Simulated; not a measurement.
C: geometry relaxation (part 1 of 2)

System: C (2 atoms in the cell).
Method: DFT LDA, scalar-relativistic, plane waves, PAW, no spin polarisation.

The structure derives from a Materials Project entry. It belongs to a series of runs on one base structure; here: relaxed again at 5 GPa on a finer mesh. Figures and captions count atoms from 1; the log counts them from 0 in places.

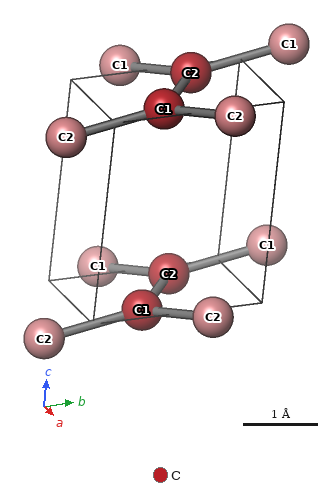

Fig. 1: The starting structure (ball-and-stick view of the reduced cell, seen slightly off an axis; neighbours outside the cell are drawn fainter; atoms are numbered from 1 in the order of the input). Near neighbours in the crystal (not all of them lie inside the picture): C has 3 C at 1.41 Å.

Input file:
```yaml
crystal:
  lattice:
    - [2.1095636151, -1.2178088279, -0.0130865543]
    - [2.1095636151, 1.2178088279, -0.0130865543]
    - [-1.3905058147, 0.0, 3.0515284905]
  atoms:
    - { symbol: C, position: [0.8334765026, 0.8334765026, 0.0004753179] }
    - { symbol: C, position: [0.1665234974, 0.1665234974, 0.9995246821] }
basis:
  ecutwfc: 420
kpoints:
  mp_grid: { grid: [18, 18, 12] }
hamiltonian:
  xc: lda
scf:
  occupations: { method: fixed }
output:
  forces: true
  stress: true
  eigenvalues: true
  write_density: true
  write_potential: true
  elf: true
  volumetric_format: npy
relax:
  adjacent_minimum: "off"
  f_tol: 0.001
  max_steps: 60
  cell: { stress_tol: 0.02, p_target: 5.0 }
```

Run on 1 thread of AMD EPYC (Zen 5), 32 GiB of memory available, shared host.

Launch command:
```bash
dft run input.yaml --threads 1 --pin off --max-ram 3072MiB --backend cpu --events-out ev --progress --plain --runs-dir out
```

Log:
```
Engine: dft, x86_64-unknown-linux-gnu
Pseudopotentials: kind: paw
Pseudopotential: C, paw, valence charge 4, recommended cutoff 420 eV (normal), C.paw
Functional definition: SPW92
  exchange = slater_x
  correlation = pw_c
Crystal: 2 atoms, lattice volume = 15.635 Å³
Basis set: ecut = 420 eV, 293 PW (Γ)
Bands: 8, of which v1, the nominal top of the filled ones, is band 4 counted from 1 (3 counted from 0)
Symmetry: 4 space group operations
Space group: C2/m (ITA 12), of the structure as read, at distance tolerance 2.5e-5 Å
k-points: 1037 of 3888
Non-local potential: C, projectors of the file, l = 0: 2, l = 1: 2, l = 2: 1
PAW form: soft (Blöchl's): semilocal exchange-correlation on the pseudo side does not see the compensation charge
PAW frozen core: C, regenerated for the run's functional, and the local potential with it (the file was generated under x = pbe(κ = 0.804, μ = 0.2195149727645171), c = pbe(β = 0.06672455060314922))
PAW one-centre angular grid: C, 110 points (default); XC on 64 Gauss nodes
Initial density: superposition of atomic densities (neutral atoms: chi_scale 0, normalization atom), corrected by the library's trained network
Initial wavefunctions: pseudopotential atomic-orbital guess
Functional: x = slater, c = lda
SCF iter   1: F=—  HF=-485.947869 eV  |F-HF|=—  |Δ(HF+E_count)|=         —  Δρ=5.98e-3  dr2=2.56e-3  ethr=1.77e-3  ⟨swp⟩=4.0  Hψ=46981  notcnv=0  defer=1790
preconditioner: auto → none  [insulator: Δε(μ)=0.669 eV  Ē_g=18.879 eV  n_scr=2 (ndim 8)  ℏωp=26.6 eV  f_vac=0.000  ε∞_Penn≈3.0]
SCF iter   2: F=—  HF=-485.947674 eV  |F-HF|=—  |Δ(HF+E_count)|=   1.95e-4  Δρ=2.94e-3  dr2=5.03e-4  ethr=3.20e-5  ⟨swp⟩=1.3  Hψ=16973  notcnv=0  defer=1866
SCF iter   3: F=—  HF=-485.947625 eV  |F-HF|=—  |Δ(HF+E_count)|=   4.95e-5  Δρ=2.69e-4  dr2=1.33e-5  ethr=6.28e-6  ⟨swp⟩=2.0  Hψ=10342  notcnv=0  defer=2074
SCF iter   4: F=—  HF=-485.947622 eV  |F-HF|=—  |Δ(HF+E_count)|=   3.35e-6  Δρ=4.04e-5  dr2=3.30e-7  ethr=1.66e-7  ⟨swp⟩=2.4  Hψ=11909  notcnv=0
iter 5 did not close the SCF: its close was put off for the readings that it lacked (scf_convergence_deferred on its scf_iter line)
SCF iter   5: F=-485.947621 eV  HF=-485.947621 eV  |F-HF|=7.45e-10  |Δ(HF+E_count)|=   1.25e-7  Δρ=4.46e-6  dr2=8.10e-10  ethr=4.12e-9  ⟨swp⟩=2.6  Hψ=12453  notcnv=0
SCF iter   6: F=-485.947621 eV  HF=-485.947621 eV  |F-HF|=4.25e-11  |Δ(HF+E_count)|=  7.13e-10  Δρ=6.14e-7  dr2=6.30e-11  ethr=1.01e-11  ⟨swp⟩=7.0  Hψ=53832  notcnv=0
SCF 1 converged in 6 iterations: F = -485.947621 eV  dr2 = 6.30e-11
  greatest PAW one-centre occupation: 0.673 electrons in one spin orbital (limit 2), on the C atom at site 1 (counted from 0), in its partial waves of l = 0
relax step   1: F+E_penalty+E_count = -485.94762146 eV  Δ(F+E_penalty+E_count) = +0.000e0 eV  max|allowed force component| = 9.842e-3 eV/Å  Δτ_max = 0.0000 Å  P = +4.983 GPa  Ω = 15.635 Å³  (6 SCF iters, dr2 threshold 1.00e-7 eV, accepted)
Crystal: 2 atoms, lattice volume = 15.590 Å³
Initial density: handed on by an earlier stage of this run
Initial wavefunctions: those handed on with the density
iter 1 solved again at ethr=5.43e-7 eV; its pass at ethr=3.10e-3 eV (dr2=4.35e-5 eV) is discarded
SCF iter   1: F=—  HF=-485.946477 eV  |F-HF|=—  |Δ(HF+E_count)|=         —  Δρ=4.52e-4  dr2=3.71e-5  ethr=5.43e-7  ⟨swp⟩=2.1  Hψ=61135  notcnv=0  defer=2000
preconditioner: auto → none  [insulator: Δε(μ)=0.656 eV  Ē_g=18.902 eV  n_scr=2 (ndim 8)  ℏωp=26.6 eV  f_vac=0.000  ε∞_Penn≈3.0]
SCF iter   2: F=—  HF=-485.946463 eV  |F-HF|=—  |Δ(HF+E_count)|=   1.44e-5  Δρ=1.56e-4  dr2=2.84e-6  ethr=4.63e-7  ⟨swp⟩=2.4  Hψ=12072  notcnv=0  defer=2024
SCF iter   3: F=-485.946462 eV  HF=-485.946462 eV  |F-HF|=1.76e-8  |Δ(HF+E_count)|=   6.68e-7  Δρ=4.06e-5  dr2=7.57e-8  ethr=1.22e-9  ⟨swp⟩=9.1  Hψ=68049  notcnv=0
SCF 2 converged in 3 iterations: F = -485.946462 eV  dr2 = 7.57e-8
relax step   2: F+E_penalty+E_count = -485.94646242 eV  Δ(F+E_penalty+E_count) = +1.159e-3 eV  max|allowed force component| = 5.691e-3 eV/Å  Δτ_max = 0.0002 Å  P = +5.055 GPa  Ω = 15.590 Å³  energy of the carried Pulay correction = +2.132e-4 eV  (3 SCF iters, dr2 threshold 9.72e-8 eV, accepted)
Crystal: 2 atoms, lattice volume = 15.606 Å³
iter 1 solved again at ethr=6.74e-8 eV; its pass at ethr=3.10e-3 eV (dr2=5.39e-6 eV) is discarded
SCF iter   1: F=—  HF=-485.946876 eV  |F-HF|=—  |Δ(HF+E_count)|=         —  Δρ=1.52e-4  dr2=4.55e-6  ethr=6.74e-8  ⟨swp⟩=2.2  Hψ=59356  notcnv=0  defer=26
preconditioner: auto → none  [insulator: Δε(μ)=0.661 eV  Ē_g=18.894 eV  n_scr=2 (ndim 8)  ℏωp=26.6 eV  f_vac=0.000  ε∞_Penn≈3.0]
SCF iter   2: F=—  HF=-485.946874 eV  |F-HF|=—  |Δ(HF+E_count)|=   1.98e-6  Δρ=4.08e-5  dr2=2.80e-7  ethr=5.69e-8  ⟨swp⟩=2.5  Hψ=12147  notcnv=0  defer=25
SCF iter   3: F=-485.946874 eV  HF=-485.946874 eV  |F-HF|=6.16e-10  |Δ(HF+E_count)|=   1.08e-7  Δρ=8.95e-6  dr2=3.76e-9  ethr=3.32e-10  ⟨swp⟩=10.2  Hψ=64057  notcnv=0
SCF 3 converged in 3 iterations: F = -485.946874 eV  dr2 = 3.76e-9
relax step   3: F+E_penalty+E_count = -485.94687408 eV  Δ(F+E_penalty+E_count) = -4.117e-4 eV  max|allowed force component| = 4.200e-3 eV/Å  Δτ_max = 0.0000 Å  P = +5.011 GPa  Ω = 15.606 Å³  energy of the carried Pulay correction = +1.394e-4 eV  (3 SCF iters, dr2 threshold 2.66e-8 eV, accepted)
iter 1 solved again at ethr=4.01e-10 eV; its pass at ethr=3.10e-3 eV (dr2=3.21e-8 eV) is discarded
SCF iter   1: F=—  HF=-485.946888 eV  |F-HF|=—  |Δ(HF+E_count)|=         —  Δρ=2.04e-5  dr2=3.28e-8  ethr=4.01e-10  ⟨swp⟩=2.3  Hψ=59946  notcnv=0
preconditioner: auto → none  [insulator: Δε(μ)=0.663 eV  Ē_g=18.895 eV  n_scr=2 (ndim 8)  ℏωp=26.6 eV  f_vac=0.000  ε∞_Penn≈3.0]
SCF iter   2: F=—  HF=-485.946888 eV  |F-HF|=—  |Δ(HF+E_count)|=   7.68e-9  Δρ=9.27e-6  dr2=4.63e-9  ethr=4.01e-10  ⟨swp⟩=2.0  Hψ=11598  notcnv=0
SCF iter   3: F=-485.946888 eV  HF=-485.946888 eV  |F-HF|=2.17e-11  |Δ(HF+E_count)|=  1.46e-10  Δρ=1.53e-6  dr2=9.31e-11  ethr=4.68e-11  ⟨swp⟩=7.9  Hψ=50340  notcnv=0
SCF 4 converged in 3 iterations: F = -485.946888 eV  dr2 = 9.31e-11
relax step   4: F+E_penalty+E_count = -485.94688837 eV  Δ(F+E_penalty+E_count) = -1.429e-5 eV  max|allowed force component| = 2.538e-3 eV/Å  Δτ_max = 0.0000 Å  P = +5.004 GPa  Ω = 15.606 Å³  energy of the carried Pulay correction = +1.368e-4 eV  (3 SCF iters, dr2 threshold 3.74e-9 eV, accepted)
iter 1 solved again at ethr=2.68e-10 eV; its pass at ethr=3.10e-3 eV (dr2=2.15e-8 eV) is discarded
SCF iter   1: F=—  HF=-485.946888 eV  |F-HF|=—  |Δ(HF+E_count)|=         —  Δρ=1.88e-5  dr2=2.29e-8  ethr=2.68e-10  ⟨swp⟩=2.4  Hψ=60388  notcnv=0
SCF iter   2: F=—  HF=-485.946888 eV  |F-HF|=—  |Δ(HF+E_count)|=   6.44e-9  Δρ=8.20e-6  dr2=3.31e-9  ethr=2.68e-10  ⟨swp⟩=2.0  Hψ=11772  notcnv=0
SCF iter   3: F=-485.946888 eV  HF=-485.946888 eV  |F-HF|=9.32e-12  |Δ(HF+E_count)|=  4.00e-10  Δρ=1.13e-6  dr2=4.71e-11  ethr=5.03e-12  ⟨swp⟩=6.1  Hψ=55923  notcnv=0
SCF 5 converged in 3 iterations: F = -485.946888 eV  dr2 = 4.71e-11
relax step   5: F+E_penalty+E_count = -485.94688780 eV  Δ(F+E_penalty+E_count) = +5.653e-7 eV  max|allowed force component| = 4.282e-5 eV/Å  Δτ_max = 0.0000 Å  P = +5.000 GPa  Ω = 15.606 Å³  energy of the carried Pulay correction = +1.369e-4 eV  (3 SCF iters, dr2 threshold 4.03e-10 eV, accepted)
Initial wavefunctions: pseudopotential atomic-orbital guess (no wavefunctions were taken with the density)
iter 1 solved again at ethr=2.14e-7 eV; its pass at ethr=3.10e-3 eV (dr2=1.71e-5 eV) is discarded
SCF iter   1: F=—  HF=-485.946729 eV  |F-HF|=—  |Δ(HF+E_count)|=         —  Δρ=1.69e-5  dr2=5.55e-9  ethr=2.14e-7  ⟨swp⟩=2.1  Hψ=67284  notcnv=0  defer=1801
eigensolver tolerance schedule: the retry pair's looser diagonalisation over-reported the residual by 3088.33 of it (diagonalisation noise at 0.27 of the residual, at the tolerance the schedule requests for it); recorded, not acted on — ethr = c·dr2/N_el stays at c = 1.0e-1
preconditioner: auto → none  [insulator: Δε(μ)=0.664 eV  Ē_g=18.895 eV  n_scr=2 (ndim 8)  ℏωp=26.6 eV  f_vac=0.000  ε∞_Penn≈3.0]
SCF iter   2: F=—  HF=-485.946729 eV  |F-HF|=—  |Δ(HF+E_count)|=   6.05e-8  Δρ=8.56e-6  dr2=1.58e-9  ethr=6.94e-11  ⟨swp⟩=3.0  Hψ=14236  notcnv=0  defer=512
SCF iter   3: F=—  HF=-485.946729 eV  |F-HF|=—  |Δ(HF+E_count)|=   1.87e-9  Δρ=1.33e-6  dr2=2.76e-10  ethr=1.97e-11  ⟨swp⟩=2.2  Hψ=12093  notcnv=0  defer=513
SCF iter   4: F=—  HF=-485.946729 eV  |F-HF|=—  |Δ(HF+E_count)|=  1.10e-10  Δρ=5.83e-7  dr2=4.95e-11  ethr=3.44e-12  ⟨swp⟩=1.8  Hψ=11043  notcnv=0  defer=512
SCF iter   5: F=-485.946729 eV  HF=-485.946729 eV  |F-HF|=1.14e-12  |Δ(HF+E_count)|=  2.23e-11  Δρ=1.01e-7  dr2=1.68e-12  ethr=1.00e-12  ⟨swp⟩=6.0  Hψ=50340  notcnv=0
SCF 6 converged in 5 iterations: F = -485.946729 eV  dr2 = 1.68e-12
relax step   6: F+E_penalty+E_count = -485.94672937 eV  Δ(F+E_penalty+E_count) = +1.584e-4 eV  max|allowed force component| = 5.044e-5 eV/Å  Δτ_max = 0.0000 Å  P = +4.987 GPa  Ω = 15.606 Å³  stress off target by 7.28e-2 GPa  SCF on the basis re-selected at this cell (its energy is not comparable with the rows above)  (5 SCF iters)
basis re-selected at this cell: Δ(F+E_penalty+E_count) = +1.584e-4 eV, ΔP = -0.013 GPa vs the last step (what re-selecting the basis moved, of the pressure what is left beyond the Pulay correction that the steps carried, after the strain that the cell walked since its last selection, with what the two solves' SCF thresholds leave and, on support functions, any second-order correction that the steps lacked; it is no measure of the basis error at this ecutwfc). This SCF's stress stands 7.28e-2 GPa from its target on what of the cell is left free (relax.cell.stress_tol is 2.00e-2 GPa) and its largest allowed force component is 5.04e-5 eV/Å (relax.f_tol is 1.00e-3 eV/Å): not within both, so this SCF does not close the relaxation
Crystal: 2 atoms, lattice volume = 15.615 Å³
iter 1 solved again at ethr=1.81e-8 eV; its pass at ethr=3.10e-3 eV (dr2=1.45e-6 eV) is discarded
SCF iter   1: F=—  HF=-485.946962 eV  |F-HF|=—  |Δ(HF+E_count)|=         —  Δρ=8.80e-5  dr2=1.18e-6  ethr=1.81e-8  ⟨swp⟩=2.1  Hψ=59609  notcnv=0  defer=9
preconditioner: auto → none  [insulator: Δε(μ)=0.669 eV  Ē_g=18.893 eV  n_scr=2 (ndim 8)  ℏωp=26.6 eV  f_vac=0.000  ε∞_Penn≈3.0]
SCF iter   2: F=—  HF=-485.946962 eV  |F-HF|=—  |Δ(HF+E_count)|=   3.95e-7  Δρ=3.59e-5  dr2=1.12e-7  ethr=1.47e-8  ⟨swp⟩=2.3  Hψ=11749  notcnv=0  defer=10
SCF iter   3: F=-485.946962 eV  HF=-485.946962 eV  |F-HF|=8.48e-10  |Δ(HF+E_count)|=   1.38e-8  Δρ=8.95e-6  dr2=3.60e-9  ethr=1.66e-10  ⟨swp⟩=9.1  Hψ=55627  notcnv=0
SCF 7 converged in 3 iterations: F = -485.946962 eV  dr2 = 3.60e-9
relax step   7: F+E_penalty+E_count = -485.94696196 eV  Δ(F+E_penalty+E_count) = -2.326e-4 eV  max|allowed force component| = 1.280e-4 eV/Å  Δτ_max = 0.0000 Å  P = +5.009 GPa  Ω = 15.615 Å³  energy of the carried Pulay correction = -4.998e-5 eV  (3 SCF iters, dr2 threshold 1.33e-8 eV, accepted)
iter 1 solved again at ethr=2.09e-7 eV; its pass at ethr=3.10e-3 eV (dr2=1.67e-5 eV) is discarded
SCF iter   1: F=—  HF=-485.947013 eV  |F-HF|=—  |Δ(HF+E_count)|=         —  Δρ=1.19e-5  dr2=5.79e-9  ethr=2.09e-7  ⟨swp⟩=2.1  Hψ=67320  notcnv=0  defer=1798
eigensolver tolerance schedule: the retry pair's looser diagonalisation over-reported the residual by 2886.12 of it (diagonalisation noise at 0.24 of the residual, at the tolerance the schedule requests for it); recorded, not acted on — ethr = c·dr2/N_el stays at c = 1.0e-1
preconditioner: auto → none  [insulator: Δε(μ)=0.670 eV  Ē_g=18.893 eV  n_scr=2 (ndim 8)  ℏωp=26.6 eV  f_vac=0.000  ε∞_Penn≈3.0]
SCF iter   2: F=—  HF=-485.947013 eV  |F-HF|=—  |Δ(HF+E_count)|=   3.73e-8  Δρ=5.33e-6  dr2=1.19e-9  ethr=7.24e-11  ⟨swp⟩=3.0  Hψ=14279  notcnv=0  defer=521
SCF iter   3: F=—  HF=-485.947013 eV  |F-HF|=—  |Δ(HF+E_count)|=  4.15e-10  Δρ=1.13e-6  dr2=7.02e-11  ethr=1.49e-11  ⟨swp⟩=1.1  Hψ=8398  notcnv=0  defer=521
SCF iter   4: F=—  HF=-485.947013 eV  |F-HF|=—  |Δ(HF+E_count)|=  2.27e-12  Δρ=2.14e-7  dr2=7.28e-12  ethr=1.00e-12  ⟨swp⟩=1.5  Hψ=9660  notcnv=0  defer=521
SCF iter   5: F=-485.947013 eV  HF=-485.947013 eV  |F-HF|=2.27e-13  |Δ(HF+E_count)|=  2.67e-12  Δρ=2.83e-8  dr2=9.80e-14  ethr=1.00e-12  ⟨swp⟩=7.4  Hψ=43214  notcnv=0
SCF 8 converged in 5 iterations: F = -485.947013 eV  dr2 = 9.80e-14
relax step   8: F+E_penalty+E_count = -485.94701269 eV  Δ(F+E_penalty+E_count) = -5.073e-5 eV  max|allowed force component| = 1.226e-4 eV/Å  Δτ_max = 0.0000 Å  P = +5.011 GPa  Ω = 15.615 Å³  stress off target by 1.34e-2 GPa  SCF on the basis re-selected at this cell (its energy is not comparable with the rows above)  (5 SCF iters)
```

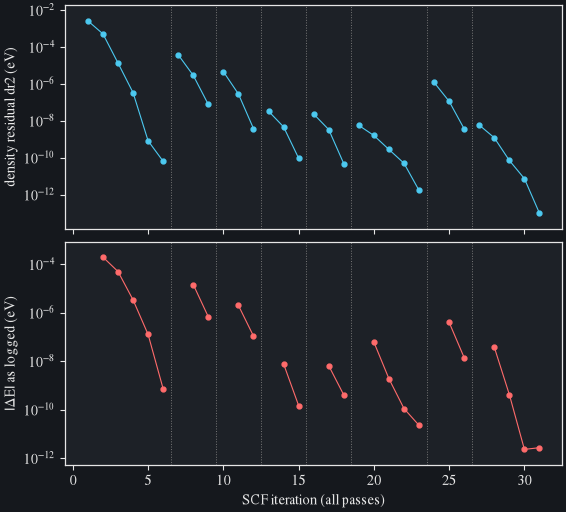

Fig. 2: Convergence of the self-consistent field: density residual dr2 and size of the energy change against the SCF iteration. The dotted lines part the SCF passes of the relaxation: geometry steps, rejected trials and re-solves on a re-selected basis. The 8 passes take 3 to 6 iterations each, 31 in all.

Time and hardware: the LDA cell relaxation behind this (2 atoms in its input) took 28 s (wall time) on one thread of AMD EPYC 9R45 (Zen 5). The machine was shared, and the program was a development build.
